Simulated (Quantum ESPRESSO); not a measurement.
# Angle-resolved view of the (100) face of bcc Be (8-atom slab), part 7 of 7

Aim: the bands that angle-resolved photoemission would see on the (100) face of bcc Be (8-atom slab), and the vacuum level.

Quantum ESPRESSO 7.5; DFT, PBEsol, plane waves, ultrasoft GBRV pseudopotentials, scalar-relativistic.

So far. Step 6 (Projected DOS and spectra): The DOS rests on a finite mesh, so a small value at the Fermi level is uncertain. At the Fermi level the DOS is 1.04 states/eV a cell, and on the broadened curves Be 2p holds 87 % of the total there. Step 8 (Other settings: self-consistent run: ecutwfc = 60): Against step 4 (now cutoff 816.3 eV and other density grid), the free energy moves by -2.4 meV an atom.

This is not the structure that Be takes at ambient pressure and room temperature (hexagonal, No. 194); it is a model or a phase of other conditions.

## Step 10: Projected DOS and spectra: ecutwfc = 60

Level of this step: DFT, PBEsol, plane waves, ultrasoft GBRV pseudopotentials, scalar-relativistic; changed: ecutwfc = 60 (Quantum ESPRESSO).

projwfc.x splits the states by atom and shell, which the spectra need, since each shell has its own cross section.

The input, projwfc.in:

```
&projwfc
  prefix = 'pes'
  outdir = './tmp'
  filpdos = 'pes'
  ngauss = 0
  degauss = 0.01102
  DeltaE = 0.05
  Emin = -27.34
  Emax = 14.66
/
```

Command:

```bash
$ OMP_NUM_THREADS=1 mpirun -n 4 projwfc.x -in projwfc.in > projwfc.out
```

The program printed:

```text
[banner, memory and clock lines left out]
Program PROJWFC v.7.5 starts

          URL

     ./tmp/pes.save/

     IMPORTANT: XC functional enforced from input :
     Exchange-correlation= PBESOL
                           (   1   4  10   8   0   0   0)
     Any further DFT definition will be discarded
     Please, verify this is what you really want

     negative rho (up, down):  2.476E-07 0.000E+00

     Gaussian broadening (read from input): ngauss,degauss=   0    0.011020

     Calling projwave ....
     one sub-group per band group will be used

     linear algebra parallelized on   4 procs

  Problem Sizes
  natomwfc =           40
  nx       =           20
  nbnd     =           24
  nkstot   =           36
  npwx     =         1869
  nkb      =          112

     Atomic states used for projection
     (read from pseudopotential files):

     state #   1: atom   1 (Be ), wfc  1 (l=0 m= 1)
     state #   2: atom   1 (Be ), wfc  2 (l=0 m= 1)
     state #   3: atom   1 (Be ), wfc  3 (l=1 m= 1)
     state #   4: atom   1 (Be ), wfc  3 (l=1 m= 2)
     state #   5: atom   1 (Be ), wfc  3 (l=1 m= 3)
     state #   6: atom   2 (Be ), wfc  1 (l=0 m= 1)
     state #   7: atom   2 (Be ), wfc  2 (l=0 m= 1)
     state #   8: atom   2 (Be ), wfc  3 (l=1 m= 1)
     state #   9: atom   2 (Be ), wfc  3 (l=1 m= 2)
     state #  10: atom   2 (Be ), wfc  3 (l=1 m= 3)
     state #  11: atom   3 (Be ), wfc  1 (l=0 m= 1)
     state #  12: atom   3 (Be ), wfc  2 (l=0 m= 1)
     state #  13: atom   3 (Be ), wfc  3 (l=1 m= 1)
     state #  14: atom   3 (Be ), wfc  3 (l=1 m= 2)
     state #  15: atom   3 (Be ), wfc  3 (l=1 m= 3)
     state #  16: atom   4 (Be ), wfc  1 (l=0 m= 1)
[...]
state #  33: atom   7 (Be ), wfc  3 (l=1 m= 1)
     state #  34: atom   7 (Be ), wfc  3 (l=1 m= 2)
     state #  35: atom   7 (Be ), wfc  3 (l=1 m= 3)
     state #  36: atom   8 (Be ), wfc  1 (l=0 m= 1)
     state #  37: atom   8 (Be ), wfc  2 (l=0 m= 1)
     state #  38: atom   8 (Be ), wfc  3 (l=1 m= 1)
     state #  39: atom   8 (Be ), wfc  3 (l=1 m= 2)
     state #  40: atom   8 (Be ), wfc  3 (l=1 m= 3)

 k =   0.0000000000  0.0000000000  0.0000000000
==== e(   1) =   -97.73066 eV ====
     psi = 0.481*[#   1]+0.481*[#  36]+0.010*[#   8]+0.010*[#  33]+0.005*[#   7]
          +0.005*[#  32]+0.002*[#  13]+0.002*[#  28]
    |psi|^2 = 1.000
==== e(   2) =   -97.73066 eV ====
     psi = 0.480*[#   1]+0.480*[#  36]+0.011*[#   8]+0.011*[#  33]+0.005*[#   7]
          +0.005*[#  32]+0.003*[#  13]+0.003*[#  28]
    |psi|^2 = 1.000
==== e(   3) =   -97.08602 eV ====
     psi = 0.467*[#  11]+0.467*[#  26]+0.009*[#  16]+0.009*[#  21]+0.009*[#   8]
          +0.009*[#  33]+0.006*[#  17]+0.006*[#  22]+0.005*[#   7]+0.005*[#  32]
          +0.002*[#  18]+0.002*[#  23]+0.001*[#   3]+0.001*[#  38]+0.001*[#   2]
          +0.001*[#  37]
    |psi|^2 = 1.000
==== e(   4) =   -97.08544 eV ====
     psi = 0.464*[#  11]+0.464*[#  26]+0.018*[#  18]+0.018*[#  23]+0.007*[#   8]
          +0.007*[#  33]+0.004*[#  16]+0.004*[#  21]+0.003*[#   7]+0.003*[#  32]
          +0.001*[#  12]+0.001*[#  27]
    |psi|^2 = 1.000
==== e(   5) =   -96.99863 eV ====
     psi = 0.459*[#  16]+0.459*[#  21]+0.014*[#  13]+0.014*[#  28]+0.010*[#  11]
          +0.010*[#  26]+0.009*[#  18]+0.009*[#  23]+0.006*[#  12]+0.006*[#  27]

    |psi|^2 = 1.000
==== e(   6) =   -96.97529 eV ====
     psi = 0.475*[#  16]+0.475*[#  21]+0.009*[#  17]+0.009*[#  22]+0.006*[#  11]
          +0.006*[#  26]+0.005*[#  18]+0.005*[#  23]+0.003*[#  13]+0.003*[#  28]
          +0.002*[#  12]+0.002*[#  27]
    |psi|^2 = 1.000
==== e(   7) =   -96.73653 eV ====
     psi = 0.474*[#   6]+0.474*[#  31]+0.009*[#  13]+0.009*[#  28]+0.006*[#   3]
          +0.006*[#  38]+0.004*[#   2]+0.004*[#  37]+0.003*[#  12]+0.003*[#  27]
          +0.002*[#  18]+0.002*[#  23]+0.001*[#   7]+0.001*[#  32]
    |psi|^2 = 1.000
==== e(   8) =   -96.73653 eV ====
     psi = 0.474*[#   6]+0.474*[#  31]+0.007*[#  13]+0.007*[#  28]+0.006*[#   3]
          +0.006*[#  38]+0.005*[#   2]+0.005*[#  37]+0.004*[#  12]+0.004*[#  27]

    |psi|^2 = 1.000
==== e(   9) =    -9.10337 eV ====
     psi = 0.173*[#  17]+0.173*[#  22]+0.134*[#  12]+0.134*[#  27]+0.077*[#   7]
          +0.077*[#  32]+0.031*[#   2]+0.031*[#  37]+0.025*[#   8]+0.025*[#  33]
          +0.021*[#   3]+0.021*[#  38]+0.013*[#  13]+0.013*[#  28]+0.012*[#  16]
          +0.012*[#  21]+0.009*[#  11]+0.009*[#  26]+0.004*[#   6]+0.004*[#  31]
          +0.002*[#  18]+0.002*[#  23]
    |psi|^2 = 0.999
==== e(  10) =    -8.35038 eV ====
     psi = 0.122*[#  18]+0.122*[#  23]+0.117*[#   7]+0.117*[#  32]+0.092*[#  12]
          +0.092*[#  27]+0.059*[#   2]+0.059*[#  37]+0.033*[#  13]+0.033*[#  28]
          +0.033*[#   3]+0.033*[#  38]+0.014*[#  17]+0.014*[#  22]+0.011*[#   6]
          +0.010*[#  11]+0.010*[#  26]+0.011*[#  31]+0.003*[#   1]+0.003*[#   8]
          +0.003*[#  33]+0.003*[#  36]+0.002*[#  16]+0.002*[#  21]
    |psi|^2 = 0.999
==== e(  11) =    -7.11783 eV ====
     psi = 0.174*[#  13]+0.174*[#  28]+0.084*[#   7]+0.084*[#  32]+0.077*[#   2]
          +0.077*[#  37]+0.047*[#  18]+0.047*[#  23]+0.040*[#  17]+0.040*[#  22]
          +0.032*[#   8]+0.032*[#  33]+0.019*[#   3]+0.019*[#  38]+0.008*[#   6]
          +0.008*[#  16]+0.008*[#  21]+0.008*[#  31]+0.006*[#   1]+0.006*[#  36]
          +0.003*[#  12]+0.003*[#  27]
    |psi|^2 = 0.999
==== e(  12) =    -5.43451 eV ====
     psi = 0.160*[#   8]+0.160*[#  33]+0.095*[#   2]+0.095*[#  37]+0.078*[#  18]
[...]
+0.001*[#   6]+0.001*[#  31]
    |psi|^2 = 0.998
==== e(  13) =    -3.46674 eV ====
     psi = 0.208*[#   8]+0.208*[#  33]+0.114*[#   2]+0.114*[#  37]+0.089*[#  18]
[...]
+0.003*[#  11]+0.003*[#  26]+0.003*[#  36]
    |psi|^2 = 0.992
==== e(  14) =    -1.44123 eV ====
     psi = 0.130*[#   3]+0.130*[#  38]+0.113*[#  13]+0.113*[#  28]+0.092*[#   2]
[...]
+0.020*[#  17]+0.020*[#  22]+0.008*[#   7]+0.008*[#  32]
    |psi|^2 = 0.977
==== e(  15) =     0.61158 eV ====
     psi = 0.277*[#   3]+0.277*[#  38]+0.127*[#  18]+0.127*[#  23]+0.042*[#   2]
[...]
+0.004*[#   8]+0.004*[#  33]+0.002*[#   7]+0.002*[#  32]
    |psi|^2 = 0.976
==== e(  16) =     2.68685 eV ====
     psi = 0.289*[#   3]+0.289*[#  38]+0.102*[#  13]+0.102*[#  28]+0.079*[#   8]
[...]
+0.002*[#  32]
    |psi|^2 = 0.992
[...]
+0.005*[#   2]+0.005*[#  37]+0.001*[#  17]+0.001*[#  22]
[...]
+0.002*[#   3]+0.002*[#  38]
[...]
+0.001*[#  36]
[...]
+0.012*[#  40]
[...]
+0.002*[#  36]+0.001*[#   6]+0.001*[#  31]
[...]
+0.013*[#  25]
[...]
+0.013*[#  25]
[...]
k =   0.0000000000  0.0714285714  0.0000000000
[...]
+0.004*[#  32]+0.002*[#  13]+0.002*[#  28]
[...]
+0.005*[#  32]+0.002*[#  13]+0.002*[#  28]
[...]
+0.002*[#  18]+0.002*[#  23]+0.001*[#   3]+0.001*[#  38]
[...]
+0.002*[#  12]+0.002*[#  27]
[...]
+0.001*[#  19]+0.001*[#  20]+0.001*[#  24]+0.001*[#  25]
[...]
+0.002*[#  12]+0.002*[#  27]
[...]
+0.001*[#   7]+0.001*[#  32]
[...]
+0.002*[#  18]+0.002*[#  23]+0.001*[#   7]+0.001*[#  32]
[...]
+0.002*[#  40]+0.002*[#  18]+0.002*[#  23]
[...]
+0.002*[#  21]
[...]
+0.002*[#  19]+0.002*[#  20]+0.002*[#  24]+0.002*[#  25]
[...]
+0.001*[#   3]+0.001*[#  38]
[...]
+0.002*[#  11]+0.002*[#  26]
[...]
+0.001*[#  24]+0.001*[#  25]
[...]
+0.002*[#  29]+0.002*[#  30]
[...]
+0.002*[#  29]+0.002*[#  30]+0.002*[#   7]+0.002*[#  32]
[...]
+0.003*[#  32]+0.001*[#  17]+0.001*[#  22]
[...]
+0.002*[#   3]+0.002*[#  38]
[...]
+0.003*[#  33]+0.002*[#   2]+0.002*[#  37]
[...]
+0.012*[#  40]
[...]
+0.001*[#  27]
[...]
+0.013*[#  25]
[...]
k =   0.0000000000  0.1428571429  0.0000000000
[...]
+0.001*[#  40]
[...]
+0.001*[#  40]
[...]
+0.001*[#  38]
[...]
+0.001*[#  35]
[...]
+0.001*[#  15]+0.001*[#  29]+0.001*[#  30]
[...]
+0.001*[#  12]+0.001*[#  27]
[...]
+0.001*[#  23]+0.001*[#  39]+0.001*[#  40]
[...]
+0.004*[#  31]+0.001*[#  18]+0.001*[#  23]
[...]
+0.006*[#   1]+0.006*[#  36]+0.002*[#  12]+0.002*[#  27]
[...]
+0.002*[#  35]
[...]
+0.003*[#  17]+0.003*[#  22]
[...]
+0.001*[#  34]+0.001*[#  35]+0.001*[#   1]+0.001*[#  36]
[...]
+0.004*[#  28]+0.004*[#  33]+0.001*[#  18]+0.001*[#  23]
[...]
k =   0.0000000000  0.2142857143  0.0000000000
[...]
+0.002*[#   7]+0.002*[#  32]+0.002*[#  39]+0.002*[#  40]
[...]
+0.002*[#  30]+0.002*[#  12]+0.002*[#  27]
[...]
+0.001*[#  12]+0.001*[#  27]+0.001*[#  34]+0.001*[#  35]
[...]
+0.001*[#   9]+0.001*[#  10]+0.001*[#  34]+0.001*[#  35]
[...]
+0.004*[#  31]+0.001*[#  18]+0.001*[#  23]
[...]
+0.002*[#  38]+0.002*[#  16]+0.002*[#  21]
[...]
+0.002*[#  27]+0.001*[#   8]+0.001*[#  33]
[...]
k =   0.0000000000  0.2857142857  0.0000000000
[...]
k =   0.0000000000  0.3571428571  0.0000000000
[...]
k =   0.0000000000  0.4285714286  0.0000000000
[...]
k =   0.0000000000 -0.5000000000  0.0000000000
[...]
k =   0.0714285714  0.0714285714  0.0000000000
[...]
k =   0.0714285714  0.1428571429  0.0000000000
[...]
+0.001*[#   9]+0.001*[#  10]+0.001*[#  34]+0.001*[#  35]
[...]
+0.011*[#  22]+0.011*[#   6]+0.01
[... cut ...]
[...]
k =   0.2857142857  0.2857142857  0.0000000000
[...]
+0.002*[#  39]+0.002*[#  40]+0.001*[#   8]+0.001*[#  33]
[...]
+0.002*[#  39]+0.002*[#  40]+0.001*[#   8]+0.001*[#  33]
[...]
+0.001*[#  15]+0.001*[#  29]+0.001*[#  30]
[...]
+0.001*[#  15]+0.001*[#  29]+0.001*[#  30]
[...]
+0.004*[#  33]+0.003*[#   1]+0.003*[#  36]
[...]
+0.003*[#  16]+0.003*[#  21]
[...]
+0.003*[#   3]+0.003*[#  38]+0.002*[#   1]+0.002*[#  36]
[...]
+0.006*[#  22]
[...]
+0.012*[#  40]
[...]
+0.014*[#  25]
[...]
+0.011*[#  34]+0.011*[#  35]
[...]
+0.077*[#  39]+0.077*[#  40]
[...]
+0.004*[#  25]+0.002*[#   2]+0.002*[#  37]
[...]
+0.017*[#  35]
[...]
+0.003*[#  40]+0.002*[#  18]+0.002*[#  23]
[...]
+0.003*[#  40]+0.002*[#  17]+0.002*[#  22]
[...]
+0.009*[#  35]
[...]
+0.002*[#  13]+0.002*[#  28]+0.001*[#  12]+0.001*[#  27]
[...]
k =   0.2857142857  0.3571428571  0.0000000000
[...]
+0.001*[#  39]+0.001*[#  40]
[...]
+0.001*[#  39]+0.001*[#  40]
[...]
+0.001*[#  30]
[...]
+0.001*[#  19]+0.001*[#  20]+0.001*[#  24]+0.001*[#  25]
[...]
+0.001*[#  26]
    |psi|^2 = 1.000
==== e(   6) =   -96.98216 eV ====
     psi = 0.492*[#  16]+0.492*[#  21]+0.004*[#  17]+0.004*[#  22]+0.001*[#  14]
          +0.001*[#  15]+0.001*[#  29]+0.001*[#  30]
    |psi|^2 = 1.000
==== e(   7) =   -96.73412 eV ====
     psi = 0.488*[#   6]+0.488*[#  31]+0.003*[#   7]+0.003*[#  32]+0.002*[#   4]
[...]
+0.001*[#  29]+0.001*[#  30]
    |psi|^2 = 1.000
==== e(   8) =   -96.73412 eV ====
     psi = 0.488*[#   6]+0.488*[#  31]+0.003*[#   7]+0.003*[#  32]+0.002*[#   4]
[...]
+0.001*[#  29]+0.001*[#  30]
    |psi|^2 = 1.000
==== e(   9) =    -5.46933 eV ====
     psi = 0.081*[#  19]+0.081*[#  20]+0.081*[#  24]+0.081*[#  25]+0.060*[#  14]
[...]
+0.002*[#  31]
    |psi|^2 = 0.998
==== e(  10) =    -4.72074 eV ====
     psi = 0.069*[#   9]+0.069*[#  10]+0.069*[#  34]+0.069*[#  35]+0.059*[#  14]
[...]
+0.003*[#  33]+0.002*[#   1]+0.002*[#  36]
    |psi|^2 = 0.998
==== e(  11) =    -3.51555 eV ====
     psi = 0.073*[#  13]+0.073*[#  28]+0.057*[#   9]+0.057*[#  10]+0.057*[#  34]
[...]
+0.002*[#  16]+0.002*[#  21]
    |psi|^2 = 0.996
==== e(  12) =    -1.89332 eV ====
     psi = 0.072*[#   8]+0.072*[#  33]+0.059*[#  18]+0.059*[#  23]+0.049*[#   4]
          +0.049*[#   5]+0.049*[#  39]+0.049*[#  40]+0.042*[#  13]+0.042*[#  28]
          +0.040*[#   2]+0.040*[#  37]+0.032*[#  14]+0.032*[#  15]+0.032*[#  29]
          +0.032*[#  30]+0.022*[#  19]+0.022*[#  20]+0.022*[#  24]+0.022*[#  25]
          +0.019*[#   9]+0.019*[#  10]+0.019*[#  34]+0.019*[#  35]+0.017*[#  12]
          +0.017*[#  27]+0.013*[#  17]+0.013*[#  22]+0.007*[#   7]+0.007*[#  32]
          +0.003*[#   3]+0.003*[#  38]+0.001*[#   1]+0.001*[#  36]
    |psi|^2 = 0.996
==== e(  13) =    -0.93680 eV ====
     psi = 0.108*[#  19]+0.108*[#  20]+0.108*[#  24]+0.108*[#  25]+0.078*[#  14]
          +0.078*[#  15]+0.078*[#  29]+0.078*[#  30]+0.039*[#   9]+0.039*[#  10]
          +0.039*[#  34]+0.039*[#  35]+0.011*[#   4]+0.011*[#   5]+0.011*[#  39]
          +0.011*[#  40]+0.009*[#  17]+0.009*[#  22]+0.008*[#  12]+0.008*[#  27]
          +0.005*[#   7]+0.005*[#  32]+0.002*[#  13]+0.002*[#  28]
```

Run time: 1.7 s. Hardware: 4 MPI ranks of Intel Xeon 6975P-C (Granite Rapids), shared host; 6 s of CPU time.

This step gave:

- share of occupied states in no projected shell: 0.0049 of the occupied states in the window

This run's widths, added to any smearing of the DOS itself: Gaussian 0.2 eV, Lorentzian 0.1 eV plus 0.05 an eV of depth. Intensity against binding energy, zero at the Fermi level; values in % of the maximum within 13 eV:

```
binding energy (eV)  21.2 eV  100 eV  900 eV  1486.7 eV  5950 eV
                  0     18.8    13.2    8.57       8.35     8.13
                  2     53.2    35.4    22.0       21.4     20.8
                  4     96.7    86.6    72.1       71.3     70.4
                  6     76.2    95.2    96.2       95.9     95.7
                  8     57.0    84.1    92.0       92.1     92.2
                 10     36.7    64.4    75.7       76.0     76.3
                 12        -    16.9    21.3       21.5     21.6
```

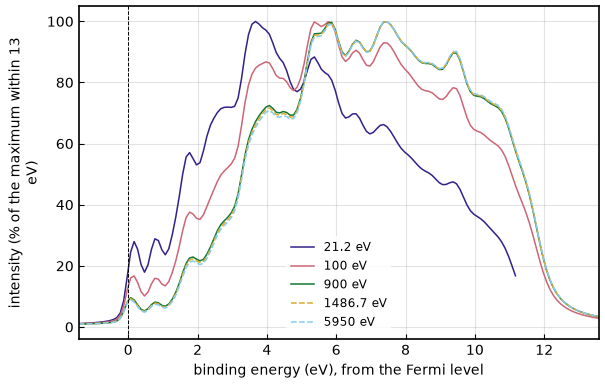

Intensity, plotted against binding energy.

Spectra as before, but with a recipe of its own (widths, and in some runs the light), which changes peak heights and what is resolved: Gaussian 0.2 eV, Lorentzian 0.1 eV plus 0.05 times the binding energy, linear light, analyser at 0°, emission 0° from the normal, Fermi edge at 300 K; some photon energies differ too.

Side by side:

```
                               quantity  this run  base run  difference
DOS at the Fermi level (states/eV/cell)    1.0432    1.0431      1.0e-4
```

## Step 11: What came out

```yaml
work_function: 3.33 eV
```

The Fermi level of the (100) face of bcc Be (8-atom slab) lies 3.33 eV below the vacuum. No level with weight over 0.3 between −3.0 and 2.2 eV at the labelled points has over 36 % of its weight in the top region and under 6 % in the middle, the test used here for a surface state; levels near these limits can still be surface states of a thicker slab. At 21.2 eV the valence spectrum has its highest listed peaks within 10.8 eV at 3.7 eV (Be 2p), 5.4 eV (Be 2p), 6.6 eV (Be 2p), 7.4 eV (Be 2p) and 9.4 eV (Be 2p). At 1486.7 eV the valence spectrum has its highest listed peaks within 13 eV at 5.8 eV (Be 2s), 6.6 eV (Be 2s), 7.5 eV (Be 2s), 8.7 eV (Be 2s) and 9.5 eV (Be 2s). The shell named is the one with most of the intensity, cross sections included, not always the one with most states there. The structure comes from a computed Materials Project entry, not from a measurement. Small or evenly spaced maxima in the DOS and spectra can be ripples of the k-mesh or the slab's few quantum-well levels. The slab's own atoms span 8.7 Å, so bulk bands appear as a few quantum-well levels, and states of the two faces can mix.

[Logs are printed without paths, hosts, clocks, repeated set-up lines and the standing remarks that a program may print on its own settings, such as how far it seeks lower states.]

[Hosts, paths, dates, database ids (printed as entryN), source tags and the programs' standing remarks are cut or masked in the printed files.]

[Maps of the electrostatic potential energy from the unnamed code leave out the sawtooth potential of an applied field or a dipole correction, so their vacuum need not be flat; work functions include it.]
